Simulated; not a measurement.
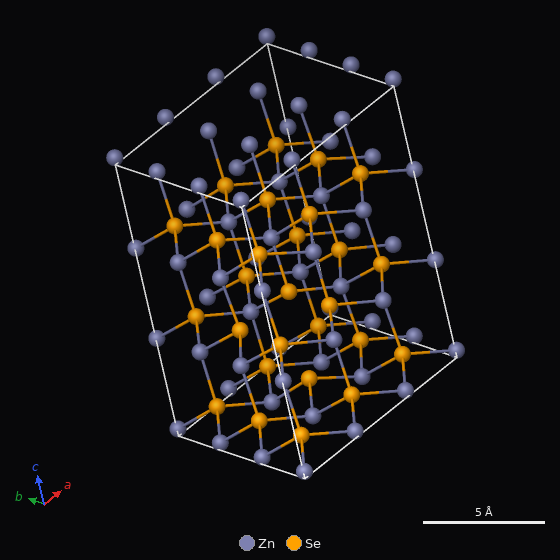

Crystal structure, ball-and-stick style, seen slightly off an axis. The outline marks the supercell. The host is ZnSe, in a cell of 54 sites, and the cell is neutral.

### What imperfection does the supercell contain?

A zinc vacancy. Around the empty site lie four Se at about 2.4 Å.

Method used: unnamed code, DFT PBE, scalar-relativistic, plane waves, PAW. It ran with plane-wave cutoff 420 eV, k-points on a 2×2×2 grid, Gaussian smearing of 0.01 eV, collinear spins.

### Is the defect spin-polarised?

Yes, a net moment of 1.2 μB per cell in this solution, though bands are partly filled on the k-mesh, so it needn't be a moment of the defect.

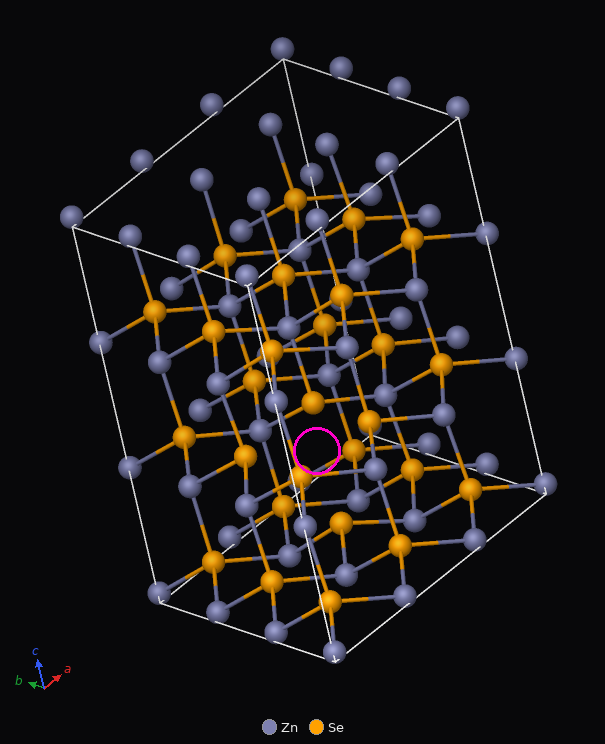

The same cell with a ring at the defect's site.

The atoms were relaxed in the host's cell with the program, DFT PBE, scalar-relativistic, plane waves, PAW.

Run time: the PBE relaxation behind this (53 atoms in its input) took 11 min (wall time) on 8 threads of Intel Xeon Platinum 8259CL (Skylake/Cascade Lake), with a peak memory of 16 GiB. The machine was shared with other jobs. The program was a development build.
